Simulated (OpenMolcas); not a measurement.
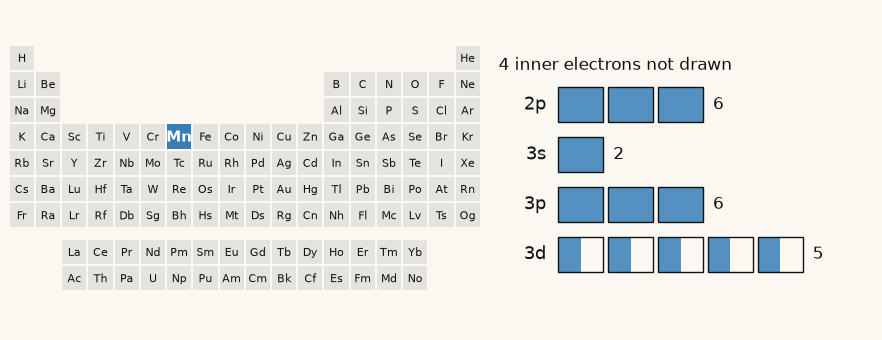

Left, the place of manganese in the periodic table; right, the outer shells of the leading configuration of the lowest level: a box for each of the 2l + 1 orbitals, shaded by the share of the shell that is filled, with the electron count at the right.

## Run report: Mn²⁺, multiconfigurational calculation

Mn²⁺, among 6 point charges of −1.1 e at 1.79 Å, octahedron (Oh), whose field is part of the energies. Computed at this level: state-averaged SS-CASPT2, IPEA shift 0.25, imaginary shift 0.1 hartree, closed shells 3s 3p correlated, active space 5 electrons in the shell 3d, basis ANO-RCC-VTZP, DKH2 scalar Hamiltonian, spin-orbit coupling by RASSI with atomic mean-field integrals (OpenMolcas).

Input:
```
&GATEWAY
Coord
1

Mn 0.0 0.0 0.0
Basis=ANO-RCC-VTZP
Group=XYZ
NoMove
AngMom=0.0 0.0 0.0
AMFI
XField
3 Angstrom 0
1.790000 0.000000 0.000000 -1.100000
0.000000 1.790000 0.000000 -1.100000
0.000000 0.000000 1.790000 -1.100000
&SEWARD
&RASSCF
FileOrb=start.orb
Symmetry=1
Spin=6
nActEl=5 0 0
Inactive=3 6
Ras2=5 0
CIRoot=1 1 1
SDav=1
CIMx=300
Iter=120 100
PrWF=0.3
OrbListing=Nothing
MaxOrb=0
>>> COPY $Project.JobIph JOB001
&RASSCF
FileOrb=start.orb
Symmetry=1
Spin=4
nActEl=5 0 0
Inactive=3 6
Ras2=5 0
CIRoot=24 24 1
SDav=24
CIMx=300
Iter=120 100
PrWF=0.3
OrbListing=Nothing
MaxOrb=0
>>> COPY $Project.JobIph JOB002
&RASSCF
FileOrb=start.orb
Symmetry=1
Spin=2
nActEl=5 0 0
Inactive=3 6
Ras2=5 0
CIRoot=75 75 1
SDav=75
CIMx=300
Iter=120 100
PrWF=0.3
OrbListing=Nothing
MaxOrb=0
>>> COPY $Project.JobIph JOB003
&RASSI
NrOfJobIphs=3 1 24 75
1
1 2 3 4 5 6 7 8 9 10 11 12 13 14 15 16 17 18 19 20 21 22 23 24
1 2 3 4 5 6 7 8 9 10 11 12 13 14 15 16 17 18 19 20 21 22 23 24 25 26 27
28 29 30 31 32 33 34 35 36 37 38 39 40 41 42 43 44 45 46 47 48 49 50 51
52 53 54 55 56 57 58 59 60 61 62 63 64 65 66 67 68 69 70 71 72 73 74 75
IphNames
JOB001
JOB002
JOB003
EJob
SpinOrbit
DIPRint=1.0
SOCoupling=1000.0
Subsets=2
Property=9
'ANGMOM' 1 'ANGMOM' 2 'ANGMOM' 3 'MLTPL  1' 1 'MLTPL  1' 2 'MLTPL  1' 3
'AMFI' 1 'AMFI' 2 'AMFI' 3
SOProperty=3
'ANGMOM' 1 'ANGMOM' 2 'ANGMOM' 3
>>> COPY JOB001 $Project.JobIph
&CASPT2
Multistate=1 1
Frozen=2 3
IPEA=0.25
Imaginary=0.1
MaxIter=60
WThr=0.0 0.3 0.05
PrWF=0.5
NoMix
>>> COPY JOB002 $Project.JobIph
&CASPT2
Multistate=24 1 2 3 4 5 6 7 8 9 10 11 12 13 14 15 16 17 18 19 20 21 22
23 24
NoMult
Frozen=2 3
IPEA=0.25
Imaginary=0.1
MaxIter=60
WThr=0.0 0.3 0.05
PrWF=0.5
NoMix
>>> COPY JOB003 $Project.JobIph
&CASPT2
Multistate=75 1 2 3 4 5 6 7 8 9 10 11 12 13 14 15 16 17 18 19 20 21 22
23 24 25 26 27 28 29 30 31 32 33 34 35 36 37 38 39 40 41 42 43 44 45 46
47 48 49 50 51 52 53 54 55 56 57 58 59 60 61 62 63 64 65 66 67 68 69 70
71 72 73 74 75
NoMult
Frozen=2 3
IPEA=0.25
Imaginary=0.1
MaxIter=60
WThr=0.0 0.3 0.05
PrWF=0.5
NoMix
```

The file start.orb holds starting orbitals from an earlier step. A driver script formed the levels outside the program, from RASSI's spin-orbit matrix and the CASPT2 energies (for multi-state variants, the effective Hamiltonian), averaged over the components of each term or state. The log and the time are those of the CASPT2 step.

Hardware: 1 thread of AMD EPYC (Zen 5), 64 GiB of memory available, shared host.

Command:
```bash
OMP_NUM_THREADS=1 MOLCAS_MEM=1689 MOLCAS_PROJECT=a pymolcas a.inp > a.log  # once for each step of the input, in one work folder
```

Log (extracts):
```
--- CASPT2 ---
Orbital specifications:
      -----------------------

      Symmetry species                           1   2
                                                ag  au
      Frozen orbitals                            2   3
      Inactive orbitals                          1   3
      Active orbitals                            5   0
      Secondary orbitals                        22  23
      Deleted orbitals                           0   0
      Number of basis functions                 30  29
Type of calculation                        SS-CASPT2
      Fock operator                              state-specific
      IPEA shift                                 0.25
      Real shift                                 0.00
      Imaginary shift                            0.10
      The input orbitals will be transformed to quasi-canonical
Reference energy:       -1160.5181451824
      E2 (Non-variational):      -0.4224277966
      Shift correction:          -0.0002066033
      E2 (Variational):          -0.4226343998
      Total energy:           -1160.9407795822
      Residual norm:              0.0000008927
      Reference weight:           0.94066
      Contributions to the CASPT2 correlation energy
      Active & Virtual Only:         -0.0813274794
      One Inactive Excited:          -0.2172709191
      Two Inactive Excited:          -0.1238293981
::    CASPT2 Root  1     Total energy:  -1160.94077958
--- CASPT2 ---
Orbital specifications:
      -----------------------

      Symmetry species                           1   2
                                                ag  au
      Frozen orbitals                            2   3
      Inactive orbitals                          1   3
      Active orbitals                            5   0
      Secondary orbitals                        22  23
      Deleted orbitals                           0   0
      Number of basis functions                 30  29
Type of calculation                        SS-CASPT2
      Fock operator                              state-specific
      IPEA shift                                 0.25
      Real shift                                 0.00
      Imaginary shift                            0.10
      The input orbitals will be transformed to quasi-canonical
Reference energy:       -1160.3869113910
      E2 (Non-variational):      -0.4443247162
      Shift correction:          -0.0003188892
      E2 (Variational):          -0.4446436053
      Total energy:           -1160.8315549963
      Residual norm:              0.0000001313
      Reference weight:           0.93312
      Contributions to the CASPT2 correlation energy
      Active & Virtual Only:         -0.0972420104
      One Inactive Excited:          -0.2189578198
      Two Inactive Excited:          -0.1281248859
Reference energy:       -1160.3869113910
      E2 (Non-variational):      -0.4439846479
      Shift correction:          -0.0003185723
      E2 (Variational):          -0.4443032202
      Total energy:           -1160.8312146112
      Residual norm:              0.0000001306
      Reference weight:           0.93327
      Contributions to the CASPT2 correlation energy
      Active & Virtual Only:         -0.0970747093
      One Inactive Excited:          -0.2188412091
      Two Inactive Excited:          -0.1280687295
::    CASPT2 Root  1     Total energy:  -1160.83155500
::    CASPT2 Root  2     Total energy:  -1160.83121461
::    CASPT2 Root  3     Total energy:  -1160.83152692
::    CASPT2 Root  4     Total energy:  -1160.82272186
::    CASPT2 Root  5     Total energy:  -1160.82270478
::    CASPT2 Root  6     Total energy:  -1160.82263135
::    CASPT2 Root  7     Total energy:  -1160.81777739
::    CASPT2 Root  8     Total energy:  -1160.81743869
::    CASPT2 Root  9     Total energy:  -1160.81481832
::    CASPT2 Root 10     Total energy:  -1160.79949766
::    CASPT2 Root 11     Total energy:  -1160.79944893
::    CASPT2 Root 12     Total energy:  -1160.79930455
::    CASPT2 Root 13     Total energy:  -1160.78006409
::    CASPT2 Root 14     Total energy:  -1160.78080556
::    CASPT2 Root 15     Total energy:  -1160.78103508
::    CASPT2 Root 16     Total energy:  -1160.79018904
::    CASPT2 Root 17     Total energy:  -1160.79025118
::    CASPT2 Root 18     Total energy:  -1160.73951771
::    CASPT2 Root 19     Total energy:  -1160.73925668
::    CASPT2 Root 20     Total energy:  -1160.73929890
::    CASPT2 Root 21     Total energy:  -1160.73067698
::    CASPT2 Root 22     Total energy:  -1160.72149725
::    CASPT2 Root 23     Total energy:  -1160.72146737
::    CASPT2 Root 24     Total energy:  -1160.72146479
--- CASPT2 ---
Orbital specifications:
      -----------------------

      Symmetry species                           1   2
                                                ag  au
      Frozen orbitals                            2   3
      Inactive orbitals                          1   3
      Active orbitals                            5   0
      Secondary orbitals                        22  23
      Deleted orbitals                           0   0
      Number of basis functions                 30  29
Type of calculation                        SS-CASPT2
      Fock operator                              state-specific
      IPEA shift                                 0.25
      Real shift                                 0.00
      Imaginary shift                            0.10
      The input orbitals will be transformed to quasi-canonical
Reference energy:       -1160.3319133123
      E2 (Non-variational):      -0.4502015307
      Shift correction:          -0.0003850268
      E2 (Variational):          -0.4505865575
      Total energy:           -1160.7824998698
      Residual norm:              0.0000003338
      Reference weight:           0.93061
      Contributions to the CASPT2 correlation energy
      Active & Virtual Only:         -0.1017657230
      One Inactive Excited:          -0.2229254658
      Two Inactive Excited:          -0.1255103419
Reference energy:       -1160.3319133123
      E2 (Non-variational):      -0.4497925394
      Shift correction:          -0.0003923494
      E2 (Variational):          -0.4501848888
      Total energy:           -1160.7820982011
      Residual norm:              0.0000003325
      Reference weight:           0.93086
      Contributions to the CASPT2 correlation energy
      Active & Virtual Only:         -0.1015048930
      One Inactive Excited:          -0.2228339029
      Two Inactive Excited:          -0.1254537436
::    CASPT2 Root  1     Total energy:  -1160.78249987
::    CASPT2 Root  2     Total energy:  -1160.78209820
::    CASPT2 Root  3     Total energy:  -1160.78224408
::    CASPT2 Root  4     Total energy:  -1160.77663766
::    CASPT2 Root  5     Total energy:  -1160.77124642
::    CASPT2 Root  6     Total energy:  -1160.77208490
::    CASPT2 Root  7     Total energy:  -1160.77211701
::    CASPT2 Root  8     Total energy:  -1160.77157078
::    CASPT2 Root  9     Total energy:  -1160.77149532
::    CASPT2 Root 10     Total energy:  -1160.77176177
::    CASPT2 Root 11     Total energy:  -1160.76695204
::    CASPT2 Root 12     Total energy:  -1160.76692575
::    CASPT2 Root 13     Total energy:  -1160.75939081
::    CASPT2 Root 14     Total energy:  -1160.75789396
::    CASPT2 Root 15     Total energy:  -1160.75797287
::    CASPT2 Root 16     Total energy:  -1160.75815734
::    CASPT2 Root 17     Total energy:  -1160.75694434
::    CASPT2 Root 18     Total energy:  -1160.75691171
::    CASPT2 Root 19     Total energy:  -1160.74892134
::    CASPT2 Root 20     Total energy:  -1160.74887767
::    CASPT2 Root 21     Total energy:  -1160.74892165
::    CASPT2 Root 22     Total energy:  -1160.73664477
::    CASPT2 Root 23     Total energy:  -1160.73619094
::    CASPT2 Root 24     Total energy:  -1160.73650018
::    CASPT2 Root 25     Total energy:  -1160.72699885
::    CASPT2 Root 26     Total energy:  -1160.72753776
::    CASPT2 Root 27     Total energy:  -1160.72745436
::    CASPT2 Root 28     Total energy:  -1160.72778947
::    CASPT2 Root 29     Total energy:  -1160.72420457
::    CASPT2 Root 30     Total energy:  -1160.72397405
```

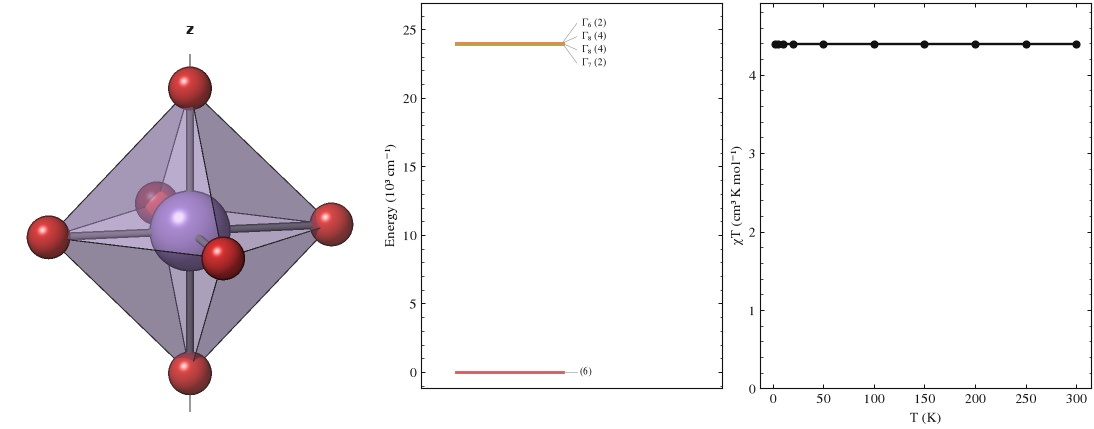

Mn²⁺ (3d⁵) among 6 point charges of −1.1 e at 1.79 Å, arranged as: octahedron (Oh), with its levels and susceptibility. Labels give the representation in O, Td, D4 or D3 as the site allows (double group for half-integer spin) where it could be assigned and, in brackets, the degeneracy; spin-free states, where drawn, share the zero of the spin-orbit levels. Powder susceptibility by Van Vleck's formula. The ground level is 6-fold degenerate, 100 % from states of spin multiplicity 6. The next level lies at 24,000 cm⁻¹ (Γ₇). χT is 4.39 cm³ K mol⁻¹ at 2 K and 4.39 at 300 K, an effective moment of 5.92 μB.

Summary:

- outcome: converged; degenerate states are split by up to 213 cm⁻¹
- energy of the lowest spin-free term: −1160.94078 hartree
- energy of the lowest spin-orbit level: −1160.94086 hartree
- CASPT2 correlation energy: −0.4226 hartree
- largest spread among components of a term: 213.1 cm⁻¹
- lowest reference weight: 0.920
- wall time: 8.2 s

Remarks:

The components of ⁴T1, which symmetry makes degenerate, are split by 213 cm⁻¹ in CASPT2, and those of 18 more by over 50 cm⁻¹. This is an artefact; the levels of such states rest on averages and are uncertain by about as much. Caveats: point charges lack covalency, field too small at true ligand charges; small active space favours high spin, ground spin may be wrong.
